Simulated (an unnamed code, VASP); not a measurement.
**Li2ZrN2 in two plane-wave programs**

Aim: how closely do two programs agree when they are given the same cell, functional and k mesh?

Method: plane waves, with VASP 6.6.1 beside it; single point at LDA, in the unnamed code.

## Step 1: Set-up

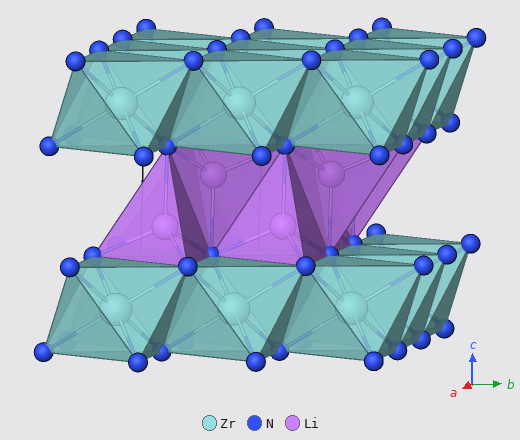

Start, viewed slightly off an axis; zirconium light teal, nitrogen blue, lithium purple. 2×2×1 cells are drawn. Some periodic images of atoms are drawn too.

Structure file:

```xyz
5
Lattice="3.2783 0.0000 0.0000 -1.6392 2.8391 0.0000 0.0000 0.0000 5.4338" Properties=species:S:1:pos:R:3 pbc="T T T"
Zr    0.0000    0.0000    0.0000
N     0.0000    1.8927    1.2123
N     1.6392    0.9464    4.2215
Li    0.0000    1.8927    3.3495
Li    1.6392    0.9464    2.0843
```

## Step 2: VASP: single point, LDA

A single point gives forces, pressure and levels at one fixed geometry, so differences don't come from the geometry; what else differs is listed under the comparison.

Lines of VASP's logs that name or quote its potential files are left out.

INCAR

```
SYSTEM = Li2ZrN2
PREC = Accurate
ENCUT = 650
EDIFF = 1E-07
NELM = 100
ISMEAR = 0
SIGMA = 0.01
LREAL = .FALSE.
ALGO = Normal
GGA = CA
NBANDS = 20
LASPH = .TRUE.
LORBIT = 11
LWAVE = .FALSE.
LCHARG = .FALSE.
KPAR = 2
```

POSCAR

```
Li2ZrN2
1.0
    3.2783064705      0.0000000000      0.0000000000
   -1.6391532353      2.8390966849      0.0000000000
    0.0000000000      0.0000000000      5.4338110900
Zr N Li
1 2 2
Direct
    0.0000000000      0.0000000000      0.0000000000
    0.3333333333      0.6666666667      0.2231047700
    0.6666666667      0.3333333333      0.7768952300
    0.3333333333      0.6666666667      0.6164267200
    0.6666666667      0.3333333333      0.3835732800
```

KPOINTS

```
Automatic mesh
0
Gamma
7 7 4
0 0 0
```

Potentials, in the order of the species: Zr_sv, N and Li_sv (PBE family, release 64).

Command:

```sh
> mpirun -np 2 vasp_std
```

Numbers of over 12 decimals in the logs are rounded to 6 here.

What it wrote:

```text
[banner, memory and clock lines left out]
running    2 mpi-ranks, on    1 nodes
 distrk:  each k-point on    1 cores,    2 groups
 distr:  one band on    1 cores,    1 groups

 POSCAR found type information on POSCAR ZrN Li
 POSCAR found :  3 types and       5 ions
|                                                                             |
|               ----> ADVICE to this user running VASP <----                  |
|                                                                             |
|     You enforced a specific xc type in the INCAR file but a different       |
|     [... a line on the potential file left out ...]
|     I HOPE YOU KNOW WHAT YOU ARE DOING!                                     |
|                                                                             |

 LDA part: xc-table for (Slater(with rela. corr.)+CA(PZ))
 , standard interpolation
 POSCAR, INCAR and KPOINTS ok, starting setup
 FFT: planning ... GRIDC
 FFT: planning ... GRID_SOFT
 FFT: planning ... GRID
 WAVECAR not read
 entering main loop
       N       E                     dE             d eps       ncg     rms          rms(c)
DAV:   1     0.242179843385E+03    0.24218E+03   -0.16984E+04  1120   0.177E+03
DAV:   2    -0.247299896787E+02   -0.26691E+03   -0.25667E+03  1380   0.437E+02
DAV:   3    -0.439975755694E+02   -0.19268E+02   -0.19160E+02  1824   0.101E+02
DAV:   4    -0.451620148185E+02   -0.11644E+01   -0.11588E+01  1660   0.213E+01
DAV:   5    -0.451870686175E+02   -0.25054E-01   -0.25050E-01  1644   0.283E+00    0.242E+01
DAV:   6    -0.384518744586E+02    0.67352E+01   -0.43106E+01  1424   0.357E+01    0.104E+01
DAV:   7    -0.382644126166E+02    0.18746E+00   -0.33422E+00  1484   0.106E+01    0.736E+00
DAV:   8    -0.382168207854E+02    0.47592E-01   -0.54591E-01  1328   0.555E+00    0.272E+00
DAV:   9    -0.381949727645E+02    0.21848E-01   -0.11104E-01  1248   0.252E+00    0.693E-01
DAV:  10    -0.381960177015E+02   -0.10449E-02   -0.14307E-02  1552   0.898E-01    0.387E-01
DAV:  11    -0.381955481839E+02    0.46952E-03   -0.40464E-03  1304   0.440E-01    0.891E-02
DAV:  12    -0.381955599898E+02   -0.11806E-04   -0.28246E-04  1612   0.133E-01    0.140E-02
DAV:  13    -0.381955583136E+02    0.16762E-05   -0.15225E-05  1604   0.293E-02    0.614E-03
DAV:  14    -0.381955578649E+02    0.44864E-06   -0.22004E-06  1452   0.103E-02    0.356E-03
DAV:  15    -0.381955578372E+02    0.27692E-07   -0.56576E-07  1356   0.540E-03
   1 F= -.38195558E+02 E0= -.38195558E+02  d E =-.537239E-26
```

Hardware: 2 MPI ranks of AMD EPYC 9R45 (Zen 5), shared host.

From OUTCAR (step 2):

```text
ion  position               nearest neighbor table
   1  0.000  0.000  0.000-   2 2.25   3 2.25   3 2.25   2 2.25   3 2.25   2 2.25   4 2.82   5 2.82
                             5 2.82   4 2.82   4 2.82   5 2.82
   2  0.333  0.667  0.223-   5 2.08   5 2.08   5 2.08   4 2.14   1 2.25   1 2.25   1 2.25
   3  0.667  0.333  0.777-   4 2.08   4 2.08   4 2.08   5 2.14   1 2.25   1 2.25   1 2.25
   4  0.333  0.667  0.616-   3 2.08   3 2.08   3 2.08   2 2.14   5 2.28   5 2.28   5 2.28   1 2.82
                             1 2.82   1 2.82
   5  0.667  0.333  0.384-   2 2.08   2 2.08   2 2.08   3 2.14   4 2.28   4 2.28   4 2.28   1 2.82
                             1 2.82   1 2.82

  LATTYP: Found a hexagonal cell.
 ALAT       =     3.2783064705
 C/A-ratio  =     1.6575055258

 Subroutine GETGRP returns: Found 12 space group operations
 (whereof 12 operations were pure point group operations)

The static configuration has the point symmetry D_3d.

 Found     28 irreducible k-points:

   k-points           NKPTS =     28   k-points in BZ     NKDIM =     28   number of bands    NBANDS=     20

   dimension x,y,z NGX =    28 NGY =   28 NGZ =   48
   dimension x,y,z NGXF=    56 NGYF=   56 NGZF=   96

   ENCUT  =  650.0 eV  47.77 Ry    6.91 a.u.   6.81  6.81 11.30*2*pi/ulx,y,z

   NELECT =      28.0000    total number of electrons

 k-points in reciprocal lattice and weights: Automatic mesh
   0.00000000  0.00000000  0.00000000       0.005
   0.14285714  0.00000000  0.00000000       0.031
   0.28571429  0.00000000  0.00000000       0.031
   0.42857143  0.00000000  0.00000000       0.031
   0.14285714  0.14285714  0.00000000       0.031
   0.28571429  0.14285714  0.00000000       0.061
   0.42857143  0.14285714  0.00000000       0.031
   0.28571429  0.28571429  0.00000000       0.031
   0.00000000  0.00000000  0.25000000       0.010
[...]
0.42857143  0.14285714  0.50000000       0.031
   0.28571429  0.28571429  0.50000000       0.031

 average (electrostatic) potential at core
       1 -76.4616       2 -60.7630       3 -60.7630       4 -56.3913       5 -56.3913

 E-fermi :   5.9051

 k-point     1 :       0.0000    0.0000    0.0000
  band No.  band energies     occupation
    ...
     10       3.0497      2.00000
     11       3.0497      2.00000
     12       5.4429      2.00000
     13       5.8339      2.00000
     14       5.8339      2.00000
     15       8.7279      0.00000
     16       8.7279      0.00000
     17       9.3596      0.00000
     18      10.8233      0.00000
     19      12.5008      0.00000
    ...

 k-point     2 :       0.1429    0.0000    0.0000
  band No.  band energies     occupation
    ...
     10       2.8384      2.00000
     11       3.2155      2.00000
     12       4.6870      2.00000
     13       5.3628      2.00000
     14       5.5658      2.00000
     15       8.5945      0.00000
     16       9.3037      0.00000
     17       9.6351      0.00000
     18      11.3183      0.00000
     19      12.3694      0.00000
    ...

 k-point     3 :       0.2857    0.0000    0.0000
  band No.  band energies     occupation
    ...
     10       2.7496      2.00000
     11       3.0785      2.00000
     12       3.4421      2.00000
     13       4.8107      2.00000
     14       5.2522      2.00000
     15       8.0998      0.00000
     16      10.1692      0.00000
     17      10.2831      0.00000
     18      11.9159      0.00000
     19      12.9937      0.00000
    ...

  Total       -2.2734851     -2.2734851     -2.0096065      0.0000000      0.0000000      0.0000000
  in kB      -72.0225379    -72.0225379    -63.6630367      0.0000000      0.0000000      0.0000000
  external PRESSURE =     -69.2360375 kB  Pullay stress =       0.0000000 kB

  energy-cutoff  :      650.00
  volume of cell :       50.57
      direct lattice vectors                 reciprocal lattice vectors
     3.278306471  0.000000000  0.000000000     0.305035545  0.176112354  0.000000000
    -1.639153235  2.839096685  0.000000000     0.000000000  0.352224708  0.000000000
     0.000000000  0.000000000  5.433811090     0.000000000  0.000000000  0.184032898

 POSITION                                       TOTAL-FORCE (eV/Angst)
 -----------------------------------------------------------------------------------
      0.00000      0.00000      0.00000         0.000000      0.000000      0.000000
     -0.00000      1.89273      1.21231         0.000000      0.000000     -0.196347
      1.63915      0.94637      4.22150         0.000000      0.000000      0.196347
     -0.00000      1.89273      3.34955        -0.000000      0.000000      0.065552
      1.63915      0.94637      2.08426         0.000000     -0.000000     -0.065552
 -----------------------------------------------------------------------------------
    total drift:                                0.000000     -0.000000      0.000000

  FREE ENERGIE OF THE ION-ELECTRON SYSTEM (eV)
  ---------------------------------------------------
  free  energy   TOTEN  =       -38.1955578372 eV

  energy  without entropy=      -38.1955578372  energy(sigma->0) =      -38.19555784

 total charge
# of ion       s       p       d       tot
------------------------------------------
    1        2.188   6.057   1.543   9.788
    2        1.218   2.432   0.000   3.650
    3        1.218   2.432   0.000   3.650
    4        2.038   0.123   0.000   2.162
    5        2.038   0.123   0.000   2.162
--------------------------------------------------
tot          8.701  11.169   1.543  21.412

[... 3 further parts left out ...]
```

The run ends at a pressure of -6.92 GPa, with forces up to 0.20 eV/Å.

## Step 3: unnamed code: single point, LDA

The unnamed code runs on its default PAW (the set named soft_2) files.

The same cell, functional (in two slightly different forms), mesh and smearing now go to the unnamed code, which takes its cutoff from its data sets.

input.yaml

```yaml
crystal:
  lattice:
    - [3.2783064705, 0.0, 0.0]
    - [-1.6391532353, 2.8390966849, 0.0]
    - [0.0, 0.0, 5.43381109]
  atoms:
    - { symbol: Zr, position: [0.0, 0.0, 0.0] }
    - { symbol: "N", position: [0.3333333333, 0.6666666667, 0.22310477] }
    - { symbol: "N", position: [0.6666666667, 0.3333333333, 0.77689523] }
    - { symbol: Li, position: [0.3333333333, 0.6666666667, 0.61642672] }
    - { symbol: Li, position: [0.6666666667, 0.3333333333, 0.38357328] }
hamiltonian:
  xc: lda
  pseudopotentials: { kind: paw }
kpoints:
  mp_grid: { grid: [7, 7, 4] }
scf:
  occupations: { method: gaussian, width: 0.01 }
  n_extra_bands: 5
output:
  forces: true
  stress: true
  eigenvalues: true
  write_density: true
  write_potential: true
  elf: true
  volumetric_format: npy
```

Command:

```sh
> dft run input.yaml --threads 2 --pin off --max-ram 4608MiB --backend cpu --events-out ev --progress --plain --runs-dir out
```

What it wrote:

```text
scf.n_extra_bands = 5 over 14 filled bands (N_el = 28.0): the run solves 19 bands
Engine: dft, aarch64-unknown-linux-gnu
Pseudopotentials: kind: paw
Pseudopotential: Zr, paw, valence charge 12, recommended cutoff 420 eV (normal), Zr.paw
Pseudopotential: N, paw, valence charge 5, recommended cutoff 420 eV (normal), N.paw
Pseudopotential: Li, paw, valence charge 3, recommended cutoff 420 eV (normal), Li.paw
Functional definition: SPW92
  exchange = slater_x
  correlation = pw_c
Crystal: 5 atoms, lattice volume = 50.575 Å³
Basis set: ecut = 420 eV, 1003 PW (Γ)
Bands: 19, of which v1, the nominal top of the filled ones, is band 14 counted from 1 (13 counted from 0)
Symmetry: 12 space group operations
Space group: P-3m1 (ITA 164), of the structure as read, at distance tolerance 3.7e-5 Å
k-points: 28 of 196
Non-local potential: Zr, projectors of the file, l = 0: 3, l = 1: 2, l = 2: 2, l = 3: 2
Non-local potential: N, projectors of the file, l = 0: 2, l = 1: 2, l = 2: 1
Non-local potential: Li, projectors of the file, l = 0: 3, l = 1: 2, l = 2: 1
PAW form: soft (Blöchl's): semilocal exchange-correlation on the pseudo side does not see the compensation charge
PAW frozen core: Zr, regenerated for the run's functional, and the local potential with it (the file was generated under x = pbe(κ = 0.804, μ = 0.219515), c = pbe(β = 0.066725))
PAW frozen core: N, regenerated for the run's functional, and the local potential with it (the file was generated under x = pbe(κ = 0.804, μ = 0.219515), c = pbe(β = 0.066725))
PAW one-centre angular grid: Zr, 590 points (default); XC on 64 Gauss nodes
PAW one-centre angular grid: N, 110 points (default); XC on 64 Gauss nodes
PAW one-centre angular grid: Li, 110 points (default); XC on 64 Gauss nodes
Initial density: superposition of atomic densities (neutral atoms: chi_scale 0, normalization atom), corrected by the library's trained network
Initial wavefunctions: pseudopotential atomic-orbital guess
Functional: x = slater, c = lda
SCF iter   1: F=—  HF=-5235.013700 eV  |F-HF|=—  |Δ(HF+E_count)|=         —  Δρ=1.20e-2  dr2=8.11e-2  ethr=1.77e-3  ⟨swp⟩=6.1  Hψ=2553  notcnv=0
preconditioner: auto → none  [insulator: Δε(μ)=1.573 eV  Ē_g=9.545 eV  σ=0.010 eV  W_gap=1.00  n_scr=10 (ndim 8)  ℏωp=20.9 eV  f_vac=0.000  D(μ)=0.00/eV (n_scr^D=0)  ε∞_Penn≈5.8]
SCF iter   2: F=—  HF=-5234.989646 eV  |F-HF|=—  |Δ(HF+E_count)|=   2.41e-2  Δρ=3.56e-3  dr2=5.58e-3  ethr=2.90e-4  ⟨swp⟩=2.1  Hψ=882  notcnv=0  defer=28
SCF iter   3: F=—  HF=-5234.986941 eV  |F-HF|=—  |Δ(HF+E_count)|=   2.71e-3  Δρ=9.09e-4  dr2=4.48e-4  ethr=1.99e-5  ⟨swp⟩=2.0  Hψ=980  notcnv=0  defer=28
SCF iter   4: F=—  HF=-5234.986820 eV  |F-HF|=—  |Δ(HF+E_count)|=   1.21e-4  Δρ=2.63e-4  dr2=5.03e-5  ethr=1.60e-6  ⟨swp⟩=2.0  Hψ=771  notcnv=0  defer=28
SCF iter   5: F=—  HF=-5234.986811 eV  |F-HF|=—  |Δ(HF+E_count)|=   9.01e-6  Δρ=8.20e-5  dr2=1.65e-6  ethr=1.80e-7  ⟨swp⟩=2.0  Hψ=663  notcnv=0  defer=28
SCF iter   6: F=-5234.986811 eV  HF=-5234.986811 eV  |F-HF|=3.38e-9  |Δ(HF+E_count)|=   7.53e-8  Δρ=7.23e-6  dr2=1.64e-8  ethr=3.57e-10  ⟨swp⟩=9.9  Hψ=3631  notcnv=0
SCF 1 converged in 6 iterations: F = -5234.986811 eV  dr2 = 1.64e-8
  greatest PAW one-centre occupation: 1.000 electrons in one spin orbital (limit 2), on the Li atom at site 4 (counted from 0), in its partial waves of l = 0
SCF converged after 6 iterations
Free energy (F): -5234.986811 eV
Harris-Foulkes:  -5234.986811 eV  (|F-HF|=3.38e-9)
Internal energy: -5234.986811 eV  (E = F + TS)
E sigma→0 (E₀):  -5234.986811 eV
Fermi energy:    10.146589 eV
--- Per-component energies (eV) ---
  E_band       = -240.547995
  E_kinetic    = 641.477316
  E_local      = -1323.675029  (includes V_loc(G=0)·N_el)
  E_nonlocal   = 108.427794
  E_hartree    = 426.202228
  E_xc         = -303.939174
  E_vxc        = -374.569094  (∫ρ·V_xc dr)
  E_paw        = -3120.778599  (= ΣΔE_a)
  E_vpaw       = -144.611194  (= ΣTr[D̂ρ^β])
  E_aug_tail   = 0.000229  (compensation charges beyond the density's cutoff)
  E_ewald      = -1663.232065
  E_core_change = 0.530489  (= ΣΔE_core)
  E_smearing   = -0.000000  (= −TS)
  E_closure    = 0.000000  (closes the sum)
  Σ components = -5234.986811   (vs F -5234.986811, Δ=0.00e0)
--- Forces (eV/Å), atoms counted from 1 ---
  atom   1  Zr     0.00000000     0.00000000     0.00000000
  atom   2  N     -0.00000000    -0.00000000    -0.22644898
  atom   3  N      0.00000000     0.00000000     0.22644898
  atom   4  Li     0.00000000    -0.00000000     0.07689248
  atom   5  Li     0.00000000     0.00000000    -0.07689248
  max |Σ_I F_I| component: 1.39e-17 eV/Å
--- Stress (GPa, compression-positive) ---
       -7.570611       0.000000       0.000000
       -0.000000      -7.570611       0.000000
        0.000000       0.000000      -6.666025
  P = ⅓ Tr σ = -7.2691 GPa (-72.691 kbar)
--- Band table (eV; the first three rows and the last of 28) ---
  k-point 0: bands = [... 10 lower, 6.5096, 8.9004, 9.2891, 9.2891, 12.1904, 12.1904, 12.8197, 14.2570, ... 1 higher]
  k-point 1: bands = [... 10 lower, 6.5472, 8.1769, 9.1817, 9.1817, 12.1518, 12.1518, 13.1181, 14.8006, ... 1 higher]
  k-point 2: bands = [... 10 lower, 6.5868, 7.2934, 9.0759, 9.0759, 12.1133, 12.1133, 13.3836, 15.7390, ... 1 higher]
  k-point 27: bands = [... 10 lower, 6.7906, 6.8588, 7.4369, 7.6113, 12.6177, 12.9084, 14.0127, 15.0281, ... 1 higher]
```

It took 3.3 s on 2 threads of Arm Neoverse N1, shared host; peak memory 0.32 GiB; 3.8 s of CPU time.

The run ends at a pressure of -7.27 GPa, with forces up to 0.23 eV/Å.

## Step 4: Side by side

Known differences besides the PAW data sets themselves: the two LDA forms differ slightly; the cutoff is 420 eV in the unnamed code and 650 eV in VASP; the unnamed code makes its cores anew for this functional, VASP keeps those of its PBE data sets. Total energies have different zeros and are not compared.

Both answers:

| quantity | unnamed code | VASP | difference |
| --- | --- | --- | --- |
| pressure (GPa) | -7.27 | -6.92 | -0.35 |
| gap on the k mesh (eV) | 1.715 | 1.709 | +0.006 |

Forces (eV/Å; atoms numbered as in POSCAR):

| atom | unnamed code x, y, z | VASP x, y, z |
| --- | --- | --- |
| Zr1 | 0.000, 0.000, 0.000 | 0.000, 0.000, 0.000 |
| N2 | 0.000, 0.000, -0.226 | 0.000, 0.000, -0.196 |
| N3 | 0.000, 0.000, 0.226 | 0.000, 0.000, 0.196 |
| Li4 | 0.000, 0.000, 0.077 | 0.000, 0.000, 0.066 |
| Li5 | 0.000, 0.000, -0.077 | 0.000, 0.000, -0.066 |

The forces differ by 12 meV/Å r.m.s., which is 15.5 % of the r.m.s. force of 0.08 eV/Å (both taken over all components). The unnamed code's pressure holds a Pulay correction of 0.46 GPa; VASP's holds none.

## Step 5: Further runs

An all-electron run, which needs no data sets, serves as referee.

| run | r.m.s. force difference (meV/Å) |
| --- | --- |
| as above | 12 |
| unnamed code's all-electron LAPW method | 12 |

The further unnamed-code run took 17 s on 2 threads of Arm Neoverse N1, shared host.

## Step 6: What came out

| Item | Value |
| --- | --- |
| r.m.s. force difference (single point, LDA) | 12 meV/Å |

In words: The r.m.s. force difference is 12 meV/Å (single point, LDA), at about the 12 meV/Å picked in this series as the mark of a large difference. For single point, LDA: no further run halves the r.m.s. force difference; only the unnamed code's side was varied. The all-electron run, which needs no data set, lies 12 meV/Å from VASP, against 12 for the unnamed code's PAW result. How closely two codes agree says nothing of how well the functional describes the real material.

[Lines on the potential files, build, host, timing and source positions are cut from VASP's logs without a mark.]

[Logs are printed without paths, hosts, clocks, repeated set-up lines and the standing remarks that a program may print on its own settings, such as how far it seeks lower states.]

[Hosts, paths, dates, database ids (printed as entryN), source tags and the programs' standing remarks are cut or masked in the printed files.]
